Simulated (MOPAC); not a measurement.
# C9H20 (2,3,5-trimethylhexane) at PM6-ORG

What is the adiabatic ionisation energy of C9H20 (2,3,5-trimethylhexane) at PM6-ORG? 

Program for the calculation: MOPAC 23.2.5.

10 further runs of the same task are left out: 10 set aside as unsound or not needed.

**Measured values to compare with.**

From CRC Handbook of Chemistry and Physics, for the gas at 298.15 K: heat of formation -58 kcal/mol.

How close the calculation comes is told below.

## (1) The molecule

The species is C9H20 (29 atoms), meant as a singlet with charge 0. SMILES: `CC(C)CC(C)C(C)C`. All atoms were displaced at random from a relaxed shape. The run starts from this shape.

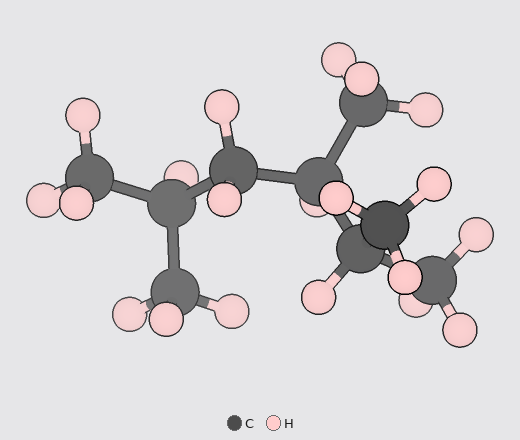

The structure, seen from a chosen angle (carbon dark grey, hydrogen pink).

## (2) A geometry optimisation at PM6-ORG

Contents of run.mop:

```
SINGLET CYCLES=300 PRECISE DISP GNORM=0.02 BONDS PM6-ORG AUX(PRECISION=9) THREADS=1

CC(C)CC(C)C(C)C
C     -1.300721 +1    -0.938236 +1    -1.856577 +1
C     -1.899446 +1    -0.240655 +1    -0.656315 +1
C     -3.173260 +1    -0.944441 +1    -0.226071 +1
C     -0.926529 +1    -0.144469 +1     0.521882 +1
C      0.282967 +1     0.755876 +1     0.246080 +1
C      0.462670 +1     1.756544 +1     1.406504 +1
C      1.557357 +1    -0.077609 +1    -0.009428 +1
C      2.627087 +1     0.723804 +1    -0.755443 +1
C      2.149330 +1    -0.682275 +1     1.273323 +1
H     -0.438927 +1    -0.389780 +1    -2.241892 +1
H     -0.989357 +1    -1.947919 +1    -1.570423 +1
H     -2.015991 +1    -1.019942 +1    -2.667658 +1
H     -2.194276 +1     0.776828 +1    -0.968809 +1
H     -2.926791 +1    -1.996672 +1     0.097876 +1
H     -3.663771 +1    -0.470375 +1     0.597555 +1
H     -3.893096 +1    -1.028910 +1    -1.047520 +1
H     -0.615100 +1    -1.154502 +1     0.765988 +1
H     -1.485213 +1     0.259459 +1     1.387521 +1
H      0.091095 +1     1.313204 +1    -0.672098 +1
H      1.358225 +1     2.371639 +1     1.256282 +1
H      0.554068 +1     1.245004 +1     2.359837 +1
H     -0.370697 +1     2.431476 +1     1.452344 +1
H      1.273003 +1    -0.915902 +1    -0.649473 +1
H      2.948605 +1     1.566671 +1    -0.165352 +1
H      2.240859 +1     1.117800 +1    -1.691585 +1
H      3.503028 +1     0.114772 +1    -0.986433 +1
H      2.609184 +1     0.093896 +1     1.881803 +1
H      2.945737 +1    -1.397920 +1     1.022080 +1
H      1.389861 +1    -1.182802 +1     1.859841 +1
```

Started as:

```sh
$ mopac run.mop
```

run.out:

```text
MOPAC v23.2.5
PM6-ORG CALCULATION RESULTS

 *  PM6-ORG    - The PM6-ORG Hamiltonian to be used
 *  SINGLET    - SPIN STATE DEFINED AS A SINGLET
 *  PRECISE    - TIGHTER CRITERIA TO BE USED
 *  THREADS=1  - MULTI-THREADING NOT USED
 *  CYCLES=    - DO A MAXIMUM OF 300 STEPS
 *  GNORM      - EXIT WHEN GRADIENT NORM DROPS BELOW 0.020
 *  AUX        - OUTPUT AUXILIARY INFORMATION
 *  DISP       - PRINT DISPERSION AND HYDROGEN BOND ENERGIES
 *  BONDS      - FINAL BOND-ORDER MATRIX TO BE PRINTED
SINGLET CYCLES=300 PRECISE DISP GNORM=0.02 BONDS PM6-ORG AUX(PRECISION=9) THREADS=1

 CC(C)CC(C)C(C)C
   ATOM   CHEMICAL          X               Y               Z
  NUMBER   SYMBOL      (ANGSTROMS)     (ANGSTROMS)     (ANGSTROMS)

     1       C         -1.30072100  *  -0.93823600  *  -1.85657700  *
     2       C         -1.89944600  *  -0.24065500  *  -0.65631500  *
     3       C         -3.17326000  *  -0.94444100  *  -0.22607100  *
     4       C         -0.92652900  *  -0.14446900  *   0.52188200  *
     5       C          0.28296700  *   0.75587600  *   0.24608000  *
     6       C          0.46267000  *   1.75654400  *   1.40650400  *
[... 21 lines of this table left out ...]
    28       H          2.94573700  *  -1.39792000  *   1.02208000  *
    29       H          1.38986100  *  -1.18280200  *   1.85984100  *

          CARTESIAN COORDINATES

    NO.       ATOM           X           Y           Z

     1         C         -1.3007     -0.9382     -1.8566
     2         C         -1.8994     -0.2407     -0.6563
     3         C         -3.1733     -0.9444     -0.2261
     4         C         -0.9265     -0.1445      0.5219
     5         C          0.2830      0.7559      0.2461
     6         C          0.4627      1.7565      1.4065
[... 21 lines of this table left out ...]
    28         H          2.9457     -1.3979      1.0221
    29         H          1.3899     -1.1828      1.8598

           Empirical Formula: C9 H20  =    29 atoms

      MOLECULAR POINT GROUP   :   C1

 SINGLET STATE CALCULATION

      RHF CALCULATION, NO. OF DOUBLY OCCUPIED LEVELS = 28

          Geometry optimization using EF

          DIAGONAL MATRIX USED AS START HESSIAN

 CYCLE:     1 TIME:   0.012 TIME LEFT:  2.00D  GRAD.:    73.040 HEAT: -51.68106
 CYCLE:     2 TIME:   0.012 TIME LEFT:  2.00D  GRAD.:    78.007 HEAT: -52.53025
 CYCLE:     3 TIME:   0.008 TIME LEFT:  2.00D  GRAD.:    73.967 HEAT: -53.02409
 CYCLE:     4 TIME:   0.012 TIME LEFT:  2.00D  GRAD.:    28.247 HEAT: -54.59952
 CYCLE:     5 TIME:   0.012 TIME LEFT:  2.00D  GRAD.:    17.172 HEAT: -54.86374
 CYCLE:     6 TIME:   0.012 TIME LEFT:  2.00D  GRAD.:    19.556 HEAT: -54.88937
 CYCLE:     7 TIME:   0.008 TIME LEFT:  2.00D  GRAD.:    14.985 HEAT: -54.99421
 CYCLE:     8 TIME:   0.012 TIME LEFT:  2.00D  GRAD.:     9.859 HEAT: -55.06699
 CYCLE:     9 TIME:   0.012 TIME LEFT:  2.00D  GRAD.:     7.425 HEAT: -55.10424
 CYCLE:    10 TIME:   0.008 TIME LEFT:  2.00D  GRAD.:     9.644 HEAT: -55.12505
 CYCLE:    11 TIME:   0.004 TIME LEFT:  2.00D  GRAD.:     7.653 HEAT: -55.16037
 CYCLE:    12 TIME:   0.012 TIME LEFT:  2.00D  GRAD.:     8.017 HEAT: -55.17030
 CYCLE:    13 TIME:   0.008 TIME LEFT:  2.00D  GRAD.:     5.840 HEAT: -55.19365
 CYCLE:    14 TIME:   0.012 TIME LEFT:  2.00D  GRAD.:     4.858 HEAT: -55.20448
 CYCLE:    15 TIME:   0.008 TIME LEFT:  2.00D  GRAD.:     4.172 HEAT: -55.21589
 CYCLE:    16 TIME:   0.004 TIME LEFT:  2.00D  GRAD.:     5.545 HEAT: -55.22528
 CYCLE:    17 TIME:   0.008 TIME LEFT:  2.00D  GRAD.:     7.126 HEAT: -55.23203
 CYCLE:    18 TIME:   0.008 TIME LEFT:  2.00D  GRAD.:     4.427 HEAT: -55.25112
 CYCLE:    19 TIME:   0.008 TIME LEFT:  2.00D  GRAD.:     4.695 HEAT: -55.25698
 CYCLE:    20 TIME:   0.008 TIME LEFT:  2.00D  GRAD.:     3.364 HEAT: -55.26638
 CYCLE:    21 TIME:   0.016 TIME LEFT:  2.00D  GRAD.:     2.897 HEAT: -55.26992
 CYCLE:    22 TIME:   0.004 TIME LEFT:  2.00D  GRAD.:     2.798 HEAT: -55.27654
 CYCLE:    23 TIME:   0.008 TIME LEFT:  2.00D  GRAD.:     3.603 HEAT: -55.28419
 CYCLE:    24 TIME:   0.008 TIME LEFT:  2.00D  GRAD.:     3.357 HEAT: -55.28821
 CYCLE:    25 TIME:   0.008 TIME LEFT:  2.00D  GRAD.:     2.267 HEAT: -55.29275
 CYCLE:    26 TIME:   0.008 TIME LEFT:  2.00D  GRAD.:     2.537 HEAT: -55.29437
 CYCLE:    27 TIME:   0.004 TIME LEFT:  2.00D  GRAD.:     1.819 HEAT: -55.29719
 CYCLE:    28 TIME:   0.008 TIME LEFT:  2.00D  GRAD.:     2.139 HEAT: -55.30105
 CYCLE:    29 TIME:   0.008 TIME LEFT:  2.00D  GRAD.:     1.799 HEAT: -55.30494
 CYCLE:    30 TIME:   0.008 TIME LEFT:  2.00D  GRAD.:     2.662 HEAT: -55.30770
 CYCLE:    31 TIME:   0.008 TIME LEFT:  2.00D  GRAD.:     1.626 HEAT: -55.31127
 CYCLE:    32 TIME:   0.008 TIME LEFT:  2.00D  GRAD.:     1.633 HEAT: -55.31464
 CYCLE:    33 TIME:   0.008 TIME LEFT:  2.00D  GRAD.:     1.715 HEAT: -55.32089
 CYCLE:    34 TIME:   0.004 TIME LEFT:  2.00D  GRAD.:     2.563 HEAT: -55.32559
 CYCLE:    35 TIME:   0.008 TIME LEFT:  2.00D  GRAD.:     2.021 HEAT: -55.33065
 CYCLE:    36 TIME:   0.008 TIME LEFT:  2.00D  GRAD.:     2.340 HEAT: -55.33672
 CYCLE:    37 TIME:   0.008 TIME LEFT:  2.00D  GRAD.:     2.234 HEAT: -55.34524
 CYCLE:    38 TIME:   0.008 TIME LEFT:  2.00D  GRAD.:     1.938 HEAT: -55.35407
 CYCLE:    39 TIME:   0.008 TIME LEFT:  2.00D  GRAD.:     1.414 HEAT: -55.35915
 CYCLE:    40 TIME:   0.008 TIME LEFT:  2.00D  GRAD.:     1.282 HEAT: -55.36307
 CYCLE:    41 TIME:   0.008 TIME LEFT:  2.00D  GRAD.:     1.002 HEAT: -55.36525
 CYCLE:    42 TIME:   0.004 TIME LEFT:  2.00D  GRAD.:     0.826 HEAT: -55.36730
 CYCLE:    43 TIME:   0.008 TIME LEFT:  2.00D  GRAD.:     0.801 HEAT: -55.36923
 CYCLE:    44 TIME:   0.008 TIME LEFT:  2.00D  GRAD.:     0.776 HEAT: -55.37027
 CYCLE:    45 TIME:   0.008 TIME LEFT:  2.00D  GRAD.:     0.788 HEAT: -55.37114
 CYCLE:    46 TIME:   0.008 TIME LEFT:  2.00D  GRAD.:     0.858 HEAT: -55.37187
 CYCLE:    47 TIME:   0.008 TIME LEFT:  2.00D  GRAD.:     0.861 HEAT: -55.37278
 CYCLE:    48 TIME:   0.004 TIME LEFT:  2.00D  GRAD.:     0.886 HEAT: -55.37382
 CYCLE:    49 TIME:   0.008 TIME LEFT:  2.00D  GRAD.:     0.873 HEAT: -55.37533
 CYCLE:    50 TIME:   0.008 TIME LEFT:  2.00D  GRAD.:     0.837 HEAT: -55.37719
 CYCLE:    51 TIME:   0.008 TIME LEFT:  2.00D  GRAD.:     0.812 HEAT: -55.37921
 CYCLE:    52 TIME:   0.008 TIME LEFT:  2.00D  GRAD.:     0.811 HEAT: -55.38129
 CYCLE:    53 TIME:   0.008 TIME LEFT:  2.00D  GRAD.:     0.767 HEAT: -55.38323
 CYCLE:    54 TIME:   0.008 TIME LEFT:  2.00D  GRAD.:     0.864 HEAT: -55.38529
 CYCLE:    55 TIME:   0.008 TIME LEFT:  2.00D  GRAD.:     0.732 HEAT: -55.38643
 CYCLE:    56 TIME:   0.008 TIME LEFT:  2.00D  GRAD.:     0.586 HEAT: -55.38730
 CYCLE:    57 TIME:   0.008 TIME LEFT:  2.00D  GRAD.:     0.532 HEAT: -55.38788
 CYCLE:    58 TIME:   0.008 TIME LEFT:  2.00D  GRAD.:     0.521 HEAT: -55.38866
 CYCLE:    59 TIME:   0.004 TIME LEFT:  2.00D  GRAD.:     0.474 HEAT: -55.38927
 CYCLE:    60 TIME:   0.008 TIME LEFT:  2.00D  GRAD.:     0.395 HEAT: -55.39013
 CYCLE:    61 TIME:   0.008 TIME LEFT:  2.00D  GRAD.:     0.349 HEAT: -55.39039
 CYCLE:    62 TIME:   0.008 TIME LEFT:  2.00D  GRAD.:     0.304 HEAT: -55.39071
 CYCLE:    63 TIME:   0.008 TIME LEFT:  2.00D  GRAD.:     0.258 HEAT: -55.39077
 CYCLE:    64 TIME:   0.008 TIME LEFT:  2.00D  GRAD.:     0.232 HEAT: -55.39077
 CYCLE:    65 TIME:   0.008 TIME LEFT:  2.00D  GRAD.:     0.236 HEAT: -55.39073
 CYCLE:    66 TIME:   0.008 TIME LEFT:  2.00D  GRAD.:     0.238 HEAT: -55.39075
 CYCLE:    67 TIME:   0.004 TIME LEFT:  2.00D  GRAD.:     0.227 HEAT: -55.39082
 CYCLE:    68 TIME:   0.008 TIME LEFT:  2.00D  GRAD.:     0.223 HEAT: -55.39094
 CYCLE:    69 TIME:   0.008 TIME LEFT:  2.00D  GRAD.:     0.258 HEAT: -55.39109
 CYCLE:    70 TIME:   0.008 TIME LEFT:  2.00D  GRAD.:     0.320 HEAT: -55.39125
 CYCLE:    71 TIME:   0.008 TIME LEFT:  2.00D  GRAD.:     0.355 HEAT: -55.39135
 CYCLE:    72 TIME:   0.008 TIME LEFT:  2.00D  GRAD.:     0.322 HEAT: -55.39126
 CYCLE:    73 TIME:   0.004 TIME LEFT:  2.00D  GRAD.:     0.252 HEAT: -55.39127
 CYCLE:    74 TIME:   0.008 TIME LEFT:  2.00D  GRAD.:     0.302 HEAT: -55.39117
 CYCLE:    75 TIME:   0.008 TIME LEFT:  2.00D  GRAD.:     0.243 HEAT: -55.39134
 CYCLE:    76 TIME:   0.008 TIME LEFT:  2.00D  GRAD.:     0.255 HEAT: -55.39210
 CYCLE:    77 TIME:   0.008 TIME LEFT:  2.00D  GRAD.:     0.176 HEAT: -55.39207
 CYCLE:    78 TIME:   0.008 TIME LEFT:  2.00D  GRAD.:     0.131 HEAT: -55.39200
 CYCLE:    79 TIME:   0.004 TIME LEFT:  2.00D  GRAD.:     0.137 HEAT: -55.39205
 CYCLE:    80 TIME:   0.008 TIME LEFT:  2.00D  GRAD.:     0.156 HEAT: -55.39221
 CYCLE:    81 TIME:   0.008 TIME LEFT:  2.00D  GRAD.:     0.154 HEAT: -55.39242
 CYCLE:    82 TIME:   0.008 TIME LEFT:  2.00D  GRAD.:     0.183 HEAT: -55.39276
 CYCLE:    83 TIME:   0.008 TIME LEFT:  2.00D  GRAD.:     0.144 HEAT: -55.39273
 CYCLE:    84 TIME:   0.004 TIME LEFT:  2.00D  GRAD.:     0.143 HEAT: -55.39271
 CYCLE:    85 TIME:   0.008 TIME LEFT:  2.00D  GRAD.:     0.110 HEAT: -55.39278
 CYCLE:    86 TIME:   0.008 TIME LEFT:  2.00D  GRAD.:     0.083 HEAT: -55.39290
 CYCLE:    87 TIME:   0.008 TIME LEFT:  2.00D  GRAD.:     0.077 HEAT: -55.39297
 CYCLE:    88 TIME:   0.004 TIME LEFT:  2.00D  GRAD.:     0.068 HEAT: -55.39301
 CYCLE:    89 TIME:   0.008 TIME LEFT:  2.00D  GRAD.:     0.083 HEAT: -55.39302
 CYCLE:    90 TIME:   0.008 TIME LEFT:  2.00D  GRAD.:     0.081 HEAT: -55.39303
 CYCLE:    91 TIME:   0.008 TIME LEFT:  2.00D  GRAD.:     0.087 HEAT: -55.39303
 CYCLE:    92 TIME:   0.008 TIME LEFT:  2.00D  GRAD.:     0.097 HEAT: -55.39302
 CYCLE:    93 TIME:   0.004 TIME LEFT:  2.00D  GRAD.:     0.098 HEAT: -55.39298
 CYCLE:    94 TIME:   0.008 TIME LEFT:  2.00D  GRAD.:     0.095 HEAT: -55.39296
 CYCLE:    95 TIME:   0.008 TIME LEFT:  2.00D  GRAD.:     0.072 HEAT: -55.39295
 CYCLE:    96 TIME:   0.008 TIME LEFT:  2.00D  GRAD.:     0.091 HEAT: -55.39289
 CYCLE:    97 TIME:   0.008 TIME LEFT:  2.00D  GRAD.:     0.062 HEAT: -55.39294
 CYCLE:    98 TIME:   0.004 TIME LEFT:  2.00D  GRAD.:     0.046 HEAT: -55.39296
 CYCLE:    99 TIME:   0.008 TIME LEFT:  2.00D  GRAD.:     0.046 HEAT: -55.39297
 CYCLE:   100 TIME:   0.008 TIME LEFT:  2.00D  GRAD.:     0.038 HEAT: -55.39296
 CYCLE:   101 TIME:   0.008 TIME LEFT:  2.00D  GRAD.:     0.039 HEAT: -55.39294

 HEAT OF FORMATION IS ESSENTIALLY STATIONARY

 -------------------------------------------------------------------------------
 SINGLET CYCLES=300 PRECISE DISP GNORM=0.02 BONDS PM6-ORG AUX(PRECISION=9) THREADS=1

 CC(C)CC(C)C(C)C

     GEOMETRY OPTIMISED USING EIGENVECTOR FOLLOWING (EF).
     SCF FIELD WAS ACHIEVED

                              PM6-ORG CALCULATION

          FINAL HEAT OF FORMATION =        -55.39294 KCAL/MOL =    -231.76406 KJ/MOL

          TOTAL ENERGY            =     -31731.80042 KCAL/MOL = ELECTRONIC ENERGY + CORE-CORE REPULSION
          ENERGY OF ATOMS         =      31697.75625 KCAL/MOL
                              SUM =        -34.04417 KCAL/MOL
          DISPERSION ENERGY       =        -55.39036 KCAL/MOL
          H - H CORRECTION ENERGY =         34.04159 KCAL/MOL
                              SUM =        -55.39294 KCAL/MOL = FINAL HEAT OF FORMATION

          TOTAL ENERGY            =      -1376.02110 EV
          ELECTRONIC ENERGY       =      -8520.95083 EV
          CORE-CORE REPULSION     =       7144.92973 EV
          COSMO AREA              =        195.54 SQUARE ANGSTROMS
          COSMO VOLUME            =        210.64 CUBIC ANGSTROMS

          GRADIENT NORM           =          0.03915          =       0.00727 PER ATOM
          IONIZATION POTENTIAL    =         11.278685 EV
          HOMO LUMO ENERGIES (EV) =        -11.279  4.080
          NO. OF FILLED LEVELS    =         28
          MOLECULAR WEIGHT        =        128.2570         POINT GROUP:  C1

          MOLECULAR DIMENSIONS (Angstroms)

            Atom       Atom       Distance
            H    26    H    16     7.43173
            H    21    H    12     5.39868
            H    22    H    28     3.87029

          SCF CALCULATIONS        =        112

          WALL-CLOCK TIME         =      0.785 SECONDS
          COMPUTATION TIME        =      0.648 SECONDS

   ATOM   CHEMICAL          X               Y               Z
  NUMBER   SYMBOL      (ANGSTROMS)     (ANGSTROMS)     (ANGSTROMS)

     1       C         -1.23252464  *  -0.94454157  *  -1.83593884  *
     2       C         -1.91329341  *  -0.23242928  *  -0.65770630  *
     3       C         -3.18201774  *  -0.99761393  *  -0.24465087  *
     4       C         -0.96836990  *  -0.09475273  *   0.55565613  *
     5       C          0.27748636  *   0.77960173  *   0.26251371  *
     6       C          0.50489787  *   1.77906966  *   1.40901724  *
[... 21 lines of this table left out ...]
    28       H          2.92796509  *  -1.43078068  *   0.97698097  *
    29       H          1.39035010  *  -1.26998881  *   1.81929890  *

                             CARTESIAN COORDINATES

   1    C       -1.232524644    -0.944541567    -1.835938839
   2    C       -1.913293413    -0.232429277    -0.657706301
   3    C       -3.182017743    -0.997613926    -0.244650873
   4    C       -0.968369900    -0.094752726     0.555656128
   5    C        0.277486361     0.779601733     0.262513712
   6    C        0.504897869     1.779069659     1.409017244
[... 21 lines of this table left out ...]
  28    H        2.927965090    -1.430780679     0.976980975
  29    H        1.390350095    -1.269988810     1.819298897

           Empirical Formula: C9 H20  =    29 atoms

      MOLECULAR POINT GROUP   :   C1

                  EIGENVALUES
 -26.81683 -25.71720 -24.31073 -23.28844 -23.07618 -22.47858 -20.67079 -19.49193
 -18.40164 -17.18044 -16.67268 -16.09393 -15.67251 -15.21053 -14.50051 -14.45352
 -13.90002 -13.82700 -13.53315 -13.44163 -13.25071 -12.71343 -12.50227 -12.13453
 -11.88766 -11.56989 -11.40106 -11.27868   4.08040   4.37785   4.46924   4.61535
   4.62977   4.70964   4.94794   5.06984   5.97411   6.07405   6.25450   6.29917
   6.41897   6.50736   6.55713   6.59070   6.60652   6.63492   6.64060   6.65142
   6.67743   6.71095   6.72566   6.75754   6.79573   6.94687   7.00780   7.01562

              NET ATOMIC CHARGES AND DIPOLE CONTRIBUTIONS

  ATOM NO.   TYPE          CHARGE      No. of ELECS.   s-Pop       p-Pop
    1          C          -0.174030        4.1740     0.98632     3.18771
    2          C           0.006286        3.9937     1.01601     2.97770
    3          C          -0.174992        4.1750     0.98664     3.18835
    4          C          -0.125902        4.1259     1.01528     3.11062
    5          C          -0.018193        4.0182     1.02533     2.99287
    6          C          -0.170678        4.1707     0.98597     3.18471
[... 21 lines of this table left out ...]
   28          H           0.048352        0.9516     0.95165
   29          H           0.050940        0.9491     0.94906
 DIPOLE           X         Y         Z       TOTAL
 POINT-CHG.    -0.058     0.031    -0.080     0.103
 HYBRID         0.064    -0.052     0.109     0.136
 SUM            0.006    -0.021     0.029     0.036

          ATOMIC ORBITAL ELECTRON POPULATIONS

     Atom    s        px        py        pz
    1  C   0.98632   1.07205   1.07321   1.04245
    2  C   1.01601   0.97312   1.02584   0.97874
    3  C   0.98664   1.03753   1.07096   1.07986
    4  C   1.01528   1.01698   1.06691   1.02674
    5  C   1.02533   0.97755   0.99344   1.02187
    6  C   0.98597   1.08169   1.05307   1.04995
    7  C   1.02101   0.97902   1.01252   0.99649
    8  C   0.98667   1.05223   1.06855   1.06643
    9  C   0.98472   1.07216   1.07179   1.04134
   10  H   0.94805
   11  H   0.94716
   12  H   0.94999
   13  H   0.95617
   14  H   0.94800
   15  H   0.95054
   16  H   0.94944
   17  H   0.94576
   18  H   0.94795
   19  H   0.94998
   20  H   0.94847
   21  H   0.94810
   22  H   0.95164
   23  H   0.95151
   24  H   0.94758
   25  H   0.95090
   26  H   0.95031
   27  H   0.94729
   28  H   0.95165
   29  H   0.94906

          BONDING CONTRIBUTION OF EACH M.O.

  2.0145  2.0284  2.0409  2.0583  2.0590  2.0434  2.0185  2.0073  2.0175  1.9688
  1.9711  1.9834  1.9731  1.9820  1.9709  1.9699  1.9558  1.9588  1.9546  1.9755
  1.9586  1.9774  1.9875  1.9909  1.9859  1.9923  1.9946  2.0099 -2.0321 -1.9978
 -1.9980 -2.0068 -1.9924 -1.9889 -1.9938 -1.9926 -1.9897 -1.9855 -1.9779 -1.9515
 -1.9465 -2.0078 -1.9711 -1.9939 -1.9637 -1.9956 -2.0073 -2.0160 -2.0037 -2.0168
 -1.9867 -1.9804 -2.0130 -2.0152 -2.0163 -2.0079

            (VALENCIES)   BOND ORDERS

     1  C     (3.985)     2  C 1.005    11  H 0.987    12  H 0.987    10  H 0.986

     2  C     (3.996)     1  C 1.005     3  C 1.003     4  C 0.997    13  H 0.981

     3  C     (3.984)     2  C 1.003    14  H 0.988    15  H 0.987    16  H 0.987

[... 49 lines of this table left out ...]

    29  H     (0.997)     9  C 0.985

 *                    *
 * JOB ENDED NORMALLY *
 *                    *

 TOTAL JOB TIME:             0.79 SECONDS

 == MOPAC DONE ==
```

It took 0.8 s on 1 thread of Arm Neoverse V2, shared host.

Steps, from the record of the run:

```
step  energy from the first frame kept (eV)  largest force (eV/Å)
   0                                 0.0000                1.7182
   5                                -0.1391                0.3873
  10                                -0.1509                0.1588
  15                                -0.1537                0.1017
  20                                -0.1556                0.0444
  25                                -0.1567                0.0427
  30                                -0.1574                0.0203
  35                                -0.1585                0.0420
  40                                -0.1598                0.0145
  45                                -0.1600                0.0149
  50                                -0.1604                0.0142
  55                                -0.1607                0.0094
  60                                -0.1609                0.0055
  65                                -0.1609                0.0030
  70                                -0.1609                0.0069
  75                                -0.1609                0.0034
  80                                -0.1609                0.0023
  85                                -0.1610                0.0011
  90                                -0.1610                0.0016
  95                                -0.1610                0.0015
 100                                -0.1610                0.0006
```

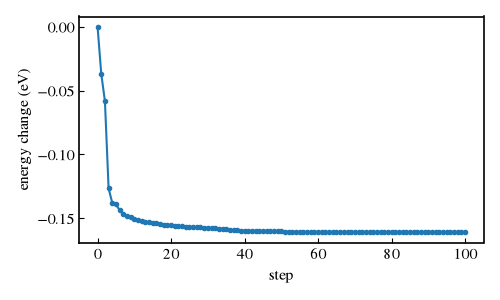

Energy along the run.

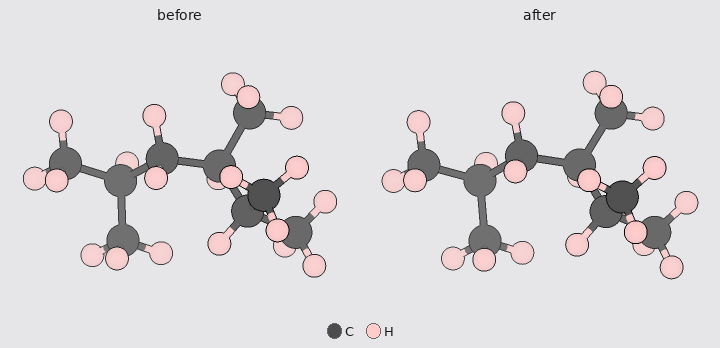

Before and after, at one scale.

After the run. Some bond lengths: C1–C2 1.536 Å, C2–C3 1.538 Å, C2–C4 1.544 Å, C4–C5 1.550 Å, C5–C6 1.538 Å, C5–C7 1.551 Å, C7–C8 1.538 Å, C7–C9 1.537 Å, C1–H10 1.096 Å, C1–H11 1.097 Å, C1–H12 1.095 Å, C2–H13 1.110 Å, C3–H14 1.096 Å, C3–H15 1.095 Å, C3–H16 1.095 Å, C4–H17 1.104 Å. Some angles: C1–C2–C3 109.9°, C1–C2–C4 111.9°, C3–C2–C4 109.8°, C2–C4–C5 113.2°, C4–C5–C6 110.1°, C4–C5–C7 111.6°, C6–C5–C7 112.5°, C5–C7–C8 110.9°, C5–C7–C9 113.4°, C8–C7–C9 109.7°.

(Part 1 of 2 ends here.)
